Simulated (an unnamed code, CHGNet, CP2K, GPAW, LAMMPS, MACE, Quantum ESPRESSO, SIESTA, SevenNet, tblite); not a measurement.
## CP2K on glassy 67SiO2-13Li2O-10Na2O-10SrO (mol %) (113 atoms): settings against a plane-wave reference

Aim: run glassy 67SiO2-13Li2O-10Na2O-10SrO (mol %) (113 atoms) in CP2K and see how near its forces come to a plane-wave reference.

Main program and level: CP2K 2026.2; the method is named at each step.

## Step 1: The starting structure

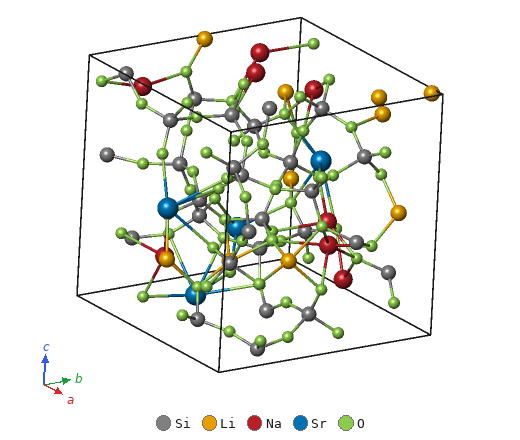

The cell as given, slightly off an axis (silicon grey, lithium orange, sodium red, strontium blue, oxygen green). Bonds to atoms that aren't drawn are left out. Some periodic images of atoms are drawn too.

The cell holds 113 atoms: 26 Si, 10 Li, 8 Na, 4 Sr and 65 O. Its edges and angles: a = 11.372 Å, b = 11.372 Å, c = 11.372 Å, α = 90.0°, β = 90.0°, γ = 90.0°. 113 atoms (26 Si, 10 Li, 8 Na, 4 Sr, 65 O) placed at random at 2.59 g/cm³, melted at 4000 K for 10 ps at fixed volume with the Morse and Coulomb pair potential with partial charges (Pedone, Malavasi, Menziani, Cormack and Segre, J. Phys. Chem. B 110, 11780 (2006)). Quenched from 4000 K to 300 K at 25 K/ps and fixed volume, held 10 ps at zero pressure.

The yardstick, on the same geometry:

* method: Kohn-Sham DFT, PBE, PAW, plane waves (unnamed code); cutoff 420 eV, Γ point, fermi-dirac smearing of 0.05 eV; PAW set soft_2
* r.m.s. force component: 1.302 eV/Å
* longest force: 5.892 eV/Å
* pressure: 3.819 GPa
* gap (highest filled to lowest empty level): 2.877 eV
* SCF cycles: 9
* time: 12 s on 8 threads of Arm Neoverse V2, shared host
* CPU time: 91 s

## Step 2: PBE, DZVP-MOLOPT-SR, 800/50 Ry, diagonalisation

Method: Kohn-Sham DFT, PBE, GTH-PBE pseudopotentials, Gaussian and plane waves, DZVP-MOLOPT-SR-GTH, diagonalisation.

input.inp

```
&GLOBAL
  PROJECT cell
  RUN_TYPE ENERGY_FORCE
  PRINT_LEVEL LOW
&END GLOBAL
&FORCE_EVAL
  METHOD QS
  STRESS_TENSOR ANALYTICAL
  &DFT
    BASIS_SET_FILE_NAME BASIS_MOLOPT
    POTENTIAL_FILE_NAME GTH_POTENTIALS
    &MGRID
      CUTOFF 800
      REL_CUTOFF 50
      NGRIDS 5
    &END MGRID
    &QS
      EPS_DEFAULT 1.0E-12
    &END QS
    &SCF
      SCF_GUESS ATOMIC
      EPS_SCF 1.0E-06
      MAX_SCF 200
      ADDED_MOS 14
      &DIAGONALIZATION
        ALGORITHM STANDARD
      &END DIAGONALIZATION
      &SMEAR ON
        METHOD FERMI_DIRAC
        ELECTRONIC_TEMPERATURE [K] 580
      &END SMEAR
      &MIXING
        METHOD BROYDEN_MIXING
        ALPHA 0.3
        NBROYDEN 8
      &END MIXING
      &PRINT
        &RESTART OFF
        &END RESTART
      &END PRINT
    &END SCF
    &XC
      &XC_FUNCTIONAL PBE
      &END XC_FUNCTIONAL
    &END XC
    &PRINT
      &MULLIKEN ON
      &END MULLIKEN
      &LOWDIN ON
      &END LOWDIN
      &HIRSHFELD ON
      &END HIRSHFELD
      &MO ON
        EIGENVALUES T
        OCCUPATION_NUMBERS T
        MO_INDEX_RANGE 307 330
        &EACH
          QS_SCF 0
        &END EACH
        ADD_LAST NUMERIC
      &END MO
    &END PRINT
  &END DFT
  &SUBSYS
    &CELL
      A 11.37190 0.00000 0.00000
      B 0.00000 11.37190 0.00000
      C 0.00000 0.00000 11.37190
    &END CELL
    &TOPOLOGY
      COORD_FILE_NAME structure.xyz
      COORD_FILE_FORMAT XYZ
    &END TOPOLOGY
    &KIND Si
      BASIS_SET DZVP-MOLOPT-SR-GTH-q4
      POTENTIAL GTH-PBE-q4
    &END KIND
    &KIND Li
      BASIS_SET DZVP-MOLOPT-SR-GTH-q3
      POTENTIAL GTH-PBE-q3
    &END KIND
    &KIND Na
      BASIS_SET DZVP-MOLOPT-SR-GTH-q9
      POTENTIAL GTH-PBE-q9
    &END KIND
    &KIND Sr
      BASIS_SET DZVP-MOLOPT-SR-GTH-q10
      POTENTIAL GTH-PBE-q10
    &END KIND
    &KIND O
      BASIS_SET DZVP-MOLOPT-SR-GTH-q6
      POTENTIAL GTH-PBE-q6
    &END KIND
  &END SUBSYS
  &PRINT
    &FORCES ON
    &END FORCES
    &STRESS_TENSOR ON
    &END STRESS_TENSOR
  &END PRINT
&END FORCE_EVAL
```

structure.xyz

```xyz
113

Si 5.08096 1.04383 9.74344
Si 9.58594 3.26578 0.03116
Si 11.14947 7.25084 4.94143
Si 6.97370 1.76321 0.82424
Si 0.08802 2.75268 2.32282
Si 1.89990 7.82421 7.39481
Si 5.94955 5.68356 4.62996
Si 3.14137 9.99863 2.48180
Si 9.11685 8.85553 8.09622
Si 6.15652 6.03825 0.30556
Si 6.38225 8.31627 9.58697
Si 4.92176 2.96113 5.62625
Si 5.03093 7.70685 6.70544
Si 2.44109 0.35594 11.21224
Si 11.34722 1.26353 6.44593
Si 8.76501 10.72109 2.20933
Si 7.49022 3.37950 7.54912
Si 9.54762 1.51246 8.86360
Si 1.64199 5.26553 3.47480
Si 2.07060 3.77149 6.29219
Si 9.12857 6.27422 1.06077
Si 5.29419 4.22023 9.56536
Si 9.46551 5.85858 7.05820
Si 0.71882 5.31784 8.68836
Si 4.04817 6.95483 2.43814
Si 9.22056 1.79881 4.19225
Li 0.31671 11.04610 3.89954
Li 6.81757 3.44284 3.27226
Li 9.32268 9.34042 10.89178
Li 10.57416 11.32061 11.17642
Li 10.28065 10.05390 5.62272
Li 0.08654 6.14299 11.19655
Li 9.28174 4.93029 3.82858
Li 7.30360 10.99185 9.19543
Li 0.46920 10.41166 8.14387
Li 5.49706 0.94808 3.31684
Na 3.74522 9.66441 9.42287
Na 5.94591 10.24585 1.06930
Na 3.13239 6.88910 10.46215
Na 8.46149 7.61633 3.89715
Na 3.51710 2.19955 2.63658
Na 1.01164 2.26619 9.85330
Na 0.76089 8.70246 10.36890
Na 6.04064 9.16348 3.98801
Sr 0.14943 8.38416 1.96143
Sr 3.00912 10.75190 5.64365
Sr 2.95112 4.37591 0.29271
Sr 6.61560 0.08825 6.23191
O 4.62427 1.47482 5.09916
O 9.93188 2.93998 3.26885
O 4.08729 5.17592 9.27879
O 1.89661 10.01421 3.43329
O 4.77233 2.67854 9.54716
O 0.82435 6.62436 3.82448
O 1.21224 2.36774 6.25693
O 3.71065 0.39790 10.19286
[... 53 atom lines left out ...]
O 3.44728 7.34773 6.71124
O 8.89226 7.36149 7.37627
O 4.87093 6.48676 1.07089
O 10.90429 1.28753 7.94600
```

On the command line:

```sh
$ OMP_NUM_THREADS=1 mpirun -np 4 cp2k.psmp -i input.inp > output.txt
```

Numbers of over 12 decimals in the logs are rounded to 6 here.

Log:

```text
CP2K| version string:                                       CP2K version 2026.2
 CP2K| Input file name                                                 input.inp
 GLOBAL| Basis set file name                                        BASIS_MOLOPT
 GLOBAL| Potential file name                                      GTH_POTENTIALS
 GLOBAL| Run type                                                   ENERGY_FORCE
 GLOBAL| Total number of message passing processes                             4
 GLOBAL| Number of threads for this process                                    1
 TOTAL NUMBERS AND MAXIMUM NUMBERS
  Total number of            - Atomic kinds:                                   5
                             - Atoms:                                        113
                             - Shell sets:                                   113
                             - Shells:                                       559
                             - Primitive Cartesian functions:                559
                             - Cartesian basis functions:                   1466
                             - Spherical basis functions:                   1371
  Maximum angular momentum of- Orbital basis functions:                        2
                             - Local part of the GTH pseudopotential:          6
                             - Non-local part of the GTH pseudopotential:      3
 SCF PARAMETERS         Density guess:                                    ATOMIC
                        max_scf:                                             200
                        eps_scf:                                        1.00E-06
                        added MOs                                        14    0
                        Mixing method:                            BROYDEN_MIXING
                                                charge density mixing in g-space
                        Smear method:                                FERMI_DIRAC
                        Electronic temperature [K]:                        580.0
                        Electronic temperature [a.u.]:                  1.84E-03
                        Accuracy threshold:                             1.00E-10
 Extrapolation method: initial_guess
 Number of electrons:                                                        636
 Number of occupied orbitals:                                                318
 Number of molecular orbitals:                                               332
 Number of orbital functions:                                               1371
 Number of independent orbital functions:                                   1371
 SCF WAVEFUNCTION OPTIMIZATION
  Step     Update method      Convergence         Total energy    Change
     1 NoMix/Diag. 0.30E+00    1.93823410     -1732.6088518117 -1.73E+03
     2 Broy./Diag. 0.30E+00    0.39910580     -1622.7136258130  1.10E+02
     3 Broy./Diag. 0.30E+00    0.10097623     -1711.7849160135 -8.91E+01
     4 Broy./Diag. 0.30E+00    0.06093036     -1731.3803109777 -1.96E+01
[...]
17 Broy./Diag. 0.30E+00    0.00000107     -1730.1834222960 -9.15E-05
    18 Broy./Diag. 0.30E+00    0.00000036     -1730.1834262362 -3.94E-06
  *** SCF run converged in    18 steps ***
  Electronic density on regular grids:       -635.9999999866        0.0000000134
  Core density on regular grids:              635.9999999996       -0.0000000004
  Total charge density on r-space grids:        0.0000000130
  Total charge density g-space grids:           0.0000000130
  Overlap energy of the core charge distribution:               1.84206e-06
  Self energy of the core charge distribution:              -4280.002835
  Core Hamiltonian energy:                                   1174.002853
  Hartree energy:                                            1736.268149
  Exchange-correlation energy:                               -360.451595
  Electronic entropic energy:                                  -1.3e-13
  Fermi energy:                                                 0.186677
  Total energy:                                             -1730.183426
  Total energy (extrapolated to T->0):                      -1730.183426
 MO| EIGENVALUES AND OCCUPATION NUMBERS
 MO|
 MO|  Index      Eigenvalue [a.u.]        Eigenvalue [eV]             Occupation
 MO|    307               0.091166               2.480755               2.000000
 MO|    308               0.092039               2.504514               2.000000
 MO|    309               0.097391               2.650131               2.000000
[...]
MO|    329               0.317673               8.644316               0.000000
 MO|    330               0.321572               8.750427               0.000000
 MO| Sum:                                                             636.000000
 MO| E(Fermi):            0.186677 a.u.          5.079740 eV
 !-----------------------------------------------------------------------------!
                     Mulliken Population Analysis
 #  Atom  Element  Kind  Atomic population                           Net charge
       1     Si       1          3.255311                              0.744689
       2     Si       1          3.153922                              0.846078
       3     Si       1          3.195934                              0.804066
[...]
# Total charge                            636.000000                  0.000000
 !-----------------------------------------------------------------------------!
 !-----------------------------------------------------------------------------!
                           Hirshfeld Charges
  #Atom  Element  Kind  Ref Charge     Population                    Net charge
      1       Si     1       4.000          2.971                         1.029
      2       Si     1       4.000          3.099                         0.901
      3       Si     1       4.000          2.919                         1.081
[...]
112       O      5       6.000          6.155                        -0.155
    113       O      5       6.000          6.194                        -0.194
  Total Charge                                                           -0.000
 !-----------------------------------------------------------------------------!
 LOWDIN POPULATION ANALYSIS
 #  Atom  Element  Kind  Atomic population                           Net charge
[...]
112     O        5          6.508997                             -0.508997
     113     O        5          6.497163                             -0.497163
 # Total charge                            636.000000                  0.000000
 ENERGY| Total FORCE_EVAL ( QS ) energy [hartree]          -1730.183429
 FORCES| Atomic forces [hartree/bohr]
 FORCES|   Atom     x               y               z               |f|
 FORCES|      1  1.41890063E-02  7.18308750E-02 -1.70014126E-02   7.51668180E-02
 FORCES|      2  1.03218610E-02  1.75351278E-03  1.86225421E-02   2.13638643E-02
 FORCES|      3  3.83271770E-02 -2.79325936E-02  6.89238933E-02   8.36642418E-02
[...]
FORCES|    112 -5.98219291E-02  1.91931408E-02  2.72424576E-02   6.84776705E-02
 FORCES|    113 -1.20557485E-02  9.38019022E-03  6.63357863E-02   6.80717679E-02
 FORCES| Sum     7.99266140E-03 -8.85115572E-03 -1.00029879E-02
 FORCES| Total atomic force                                       1.55655183E-02
 STRESS| Analytical stress tensor [bar]
 STRESS|                        x                   y                   z
 STRESS|      x        3.52285911205E+04  -1.30067383918E+04  -1.16296778930E+03
 STRESS|      y       -1.30067383918E+04   2.42059145642E+04   2.47006165784E+03
 STRESS|      z       -1.16296778930E+03   2.47006165784E+03   5.70175546895E+04
 STRESS| 1/3 Trace                                             3.88173534580E+04
```

Banners, paths, timers and routine set-up lines are dropped from the logs unmarked, and long logs keep their key lines alone; longer cuts are marked.

Numbers from this run, and their distance from the reference:

```yaml
r_m_s_force_component: 1.307 eV/Å
r_m_s_difference_of_force_components: 135.1 meV/Å
longest_difference_of_force_vectors: 877 meV/Å
force_difference_over_r_m_s_force: 10.38 %
slope_of_forces_against_the_reference_s: 0.9982
correlation_of_force_components: 0.9946
spacing_of_highest_filled_and_lowest_empty_level: 2.81 eV
gap_difference: -0.0667 eV
pressure: 3.882 GPa
pressure_difference: 0.0624 GPa
```

Length of the force difference by element (eV/Å):

| element | atoms | mean | most |
| --- | --- | --- | --- |
| Li | 10 | 0.093 | 0.17 |
| Na | 8 | 0.65 | 0.88 |
| O | 65 | 0.12 | 0.22 |
| Si | 26 | 0.22 | 0.42 |
| Sr | 4 | 0.08 | 0.14 |

Levels nearest the highest filled one (eV from it): -1.19, -1.17, -1.02, -0.92, -0.84, -0.69, -0.64, -0.53, -0.47, -0.38, -0.21, 0.00, 2.81, 3.78, 3.91, 4.02, 4.35, 4.46, 4.57, 4.71, 4.78, 4.85, 4.97, 5.08.

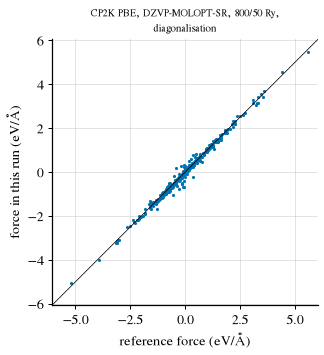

Force components against those of the reference; the line marks equality.

The surroundings of O70, which bears the longest force, nearest first, numbered as they follow in the input and with coordinates relative to it.

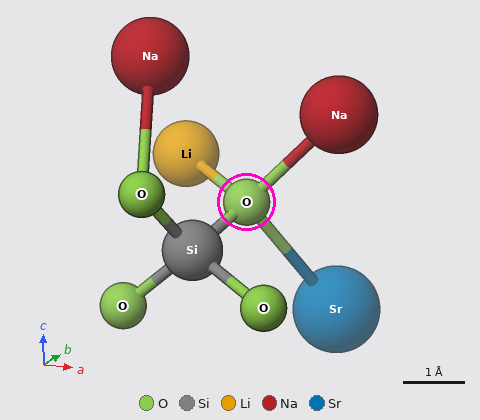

The atoms of the table, within 2.9 Å (arrows a, b, c point along x, y, z); some may hide others; the central atom is ringed.

| atom | x | y | z | distance (Å) | Mulliken charge (e) | Fx | Fy | Fz (eV/Å) |
| --- | --- | --- | --- | --- | --- | --- | --- | --- |
| O70 | 0.00 | 0.00 | 0.00 | 0.00 | -0.72 | 0.17 | 5.48 | 1.79 |
| Si6 | -0.30 | -1.40 | -0.46 | 1.50 | 0.75 | 1.37 | -5.05 | -2.12 |
| Li35 | -1.73 | 1.19 | 0.29 | 2.12 | 0.73 | -0.37 | -0.41 | -0.03 |
| Na37 | 1.54 | 0.44 | 1.57 | 2.24 | 0.81 | 0.77 | 0.06 | 0.20 |
| O110 | 1.24 | -1.87 | -1.14 | 2.52 | -0.51 | -2.18 | -0.16 | 0.21 |
| O65 | -0.67 | -2.43 | 0.77 | 2.63 | -0.58 | 0.01 | 0.33 | 1.10 |
| O76 | -1.51 | -1.62 | -1.50 | 2.67 | -0.50 | -0.89 | -0.09 | -2.27 |
| Sr46 | 0.81 | 1.53 | -2.21 | 2.81 | 1.34 | -0.38 | -0.37 | -0.13 |
| Na43 | -1.44 | -0.52 | 2.51 | 2.94 | 0.65 | -0.56 | -0.25 | -1.04 |

Forces lie 10 % from the reference's.

The difference per atom is largest on Na (0.65 eV/Å on average, against 0.22 on Si). The forces add up to 0.80 eV/Å instead of zero, usually a sign of too coarse a grid.

## Step 3: PBE, SZV-MOLOPT-SR, 800/50 Ry, diagonalisation

Method: Kohn-Sham DFT, PBE, GTH-PBE pseudopotentials, Gaussian and plane waves, SZV-MOLOPT-SR-GTH, diagonalisation.

input.inp: that of step 2 with these lines changed.

```diff
@@ -50,4 +50,2 @@
       &END LOWDIN
-      &HIRSHFELD ON
-      &END HIRSHFELD
       &MO ON
@@ -74,3 +72,3 @@
     &KIND Si
-      BASIS_SET DZVP-MOLOPT-SR-GTH-q4
+      BASIS_SET SZV-MOLOPT-SR-GTH-q4
       POTENTIAL GTH-PBE-q4
@@ -78,3 +76,3 @@
     &KIND Li
-      BASIS_SET DZVP-MOLOPT-SR-GTH-q3
+      BASIS_SET SZV-MOLOPT-SR-GTH-q3
       POTENTIAL GTH-PBE-q3
@@ -82,3 +80,3 @@
     &KIND Na
-      BASIS_SET DZVP-MOLOPT-SR-GTH-q9
+      BASIS_SET SZV-MOLOPT-SR-GTH-q9
       POTENTIAL GTH-PBE-q9
@@ -86,3 +84,3 @@
     &KIND Sr
-      BASIS_SET DZVP-MOLOPT-SR-GTH-q10
+      BASIS_SET SZV-MOLOPT-SR-GTH-q10
       POTENTIAL GTH-PBE-q10
@@ -90,3 +88,3 @@
     &KIND O
-      BASIS_SET DZVP-MOLOPT-SR-GTH-q6
+      BASIS_SET SZV-MOLOPT-SR-GTH-q6
       POTENTIAL GTH-PBE-q6
```

structure.xyz is that of step 2.

On the command line:

```sh
$ OMP_NUM_THREADS=2 cp2k.psmp -i input.inp > output.txt
```

Log:

```text
CP2K| version string:                                       CP2K version 2026.2
 CP2K| Input file name                                                 input.inp
 GLOBAL| Basis set file name                                        BASIS_MOLOPT
 GLOBAL| Potential file name                                      GTH_POTENTIALS
 GLOBAL| Run type                                                   ENERGY_FORCE
 GLOBAL| Total number of message passing processes                             1
 GLOBAL| Number of threads for this process                                    2
 TOTAL NUMBERS AND MAXIMUM NUMBERS
  Total number of            - Atomic kinds:                                   5
                             - Atoms:                                        113
[... lines left out ...]
                        Smear method:                                FERMI_DIRAC
[... lines left out ...]
 Number of electrons:                                                        636
[... lines left out ...]
  Step     Update method      Convergence         Total energy    Change
[... lines left out ...]
  *** SCF run converged in    21 steps ***
[... lines left out ...]
  Fermi energy:                                                 0.257876
  Total energy:                                             -1721.821883
  Total energy (extrapolated to T->0):                      -1721.821883
[... lines left out ...]
 MO| E(Fermi):            0.257876 a.u.          7.017155 eV
[... lines left out ...]
       1     Si       1          2.508642                              1.491358
       2     Si       1          2.366952                              1.633048
       3     Si       1          2.538777                              1.461223
[...]
# Total charge                            636.000000                 -0.000000
 !-----------------------------------------------------------------------------!
 LOWDIN POPULATION ANALYSIS
 #  Atom  Element  Kind  Atomic population                           Net charge
[...]
112     O        5          6.685072                             -0.685072
     113     O        5          6.678651                             -0.678651
 # Total charge                            636.000000                 -0.000000
 ENERGY| Total FORCE_EVAL ( QS ) energy [hartree]          -1721.821908
 FORCES| Atomic forces [hartree/bohr]
 FORCES|   Atom     x               y               z               |f|
 FORCES|      1  6.32345723E-03  7.51126522E-02 -2.59729700E-02   7.97276101E-02
 FORCES|      2  1.31004993E-02  7.61892267E-03  1.21863409E-02   1.94467984E-02
 FORCES|      3  4.65125261E-02 -5.09509862E-02  8.80865340E-02   1.11886798E-01
[...]
FORCES|    112 -8.54706776E-02  2.10115930E-02  2.31147220E-02   9.10000777E-02
 FORCES|    113  3.20780621E-03  7.02690440E-03  9.56755590E-02   9.59868741E-02
 FORCES| Sum     8.26077049E-03 -8.74656782E-03 -8.68919392E-03
 FORCES| Total atomic force                                       1.48406492E-02
 STRESS| Analytical stress tensor [bar]
 STRESS|                        x                   y                   z
 STRESS|      x        2.38596698699E+05  -1.15442219221E+04  -8.42589175769E+03
 STRESS|      y       -1.15442219221E+04   2.25138849072E+05   3.48190321018E+03
 STRESS|      z       -8.42589175769E+03   3.48190321018E+03   2.46317340424E+05
 STRESS| 1/3 Trace                                             2.36684296065E+05
```

Against the reference:

```
r.m.s. force component                           : 2.193 eV/Å
r.m.s. difference of force components            : 1141 meV/Å
longest difference of force vectors              : 4430 meV/Å
force difference over r.m.s. force               : 87.65 %
slope of forces against the reference's          : 1.535
correlation of force components                  : 0.911
gap (highest filled to lowest empty level) : 1.203 eV
gap difference                                   : -1.674 eV
pressure                                         : 23.67 GPa
pressure difference                              : 19.85 GPa
```

This is a coarse setting, run to see what it loses.

Against the first run (10 %), the force difference from the reference is 88 %, with 444 basis functions against 1371: the smaller basis costs accuracy.

The forces add up to 0.76 eV/Å instead of zero, usually a sign of too coarse a grid.

(Continued in part 2 of 2.)

[Also dropped from logs without a mark: logging warnings of Python, and SIESTA's first energy breakdown and zero terms.]

[Logs are printed without paths, hosts, clocks, repeated set-up lines and the standing remarks that a program may print on its own settings, such as how far it seeks lower states.]

[Hosts, paths, dates, database ids (printed as entryN), source tags and the programs' standing remarks are cut or masked in the printed files.]

[This study's Quantum ESPRESSO runs used version 7.5.]
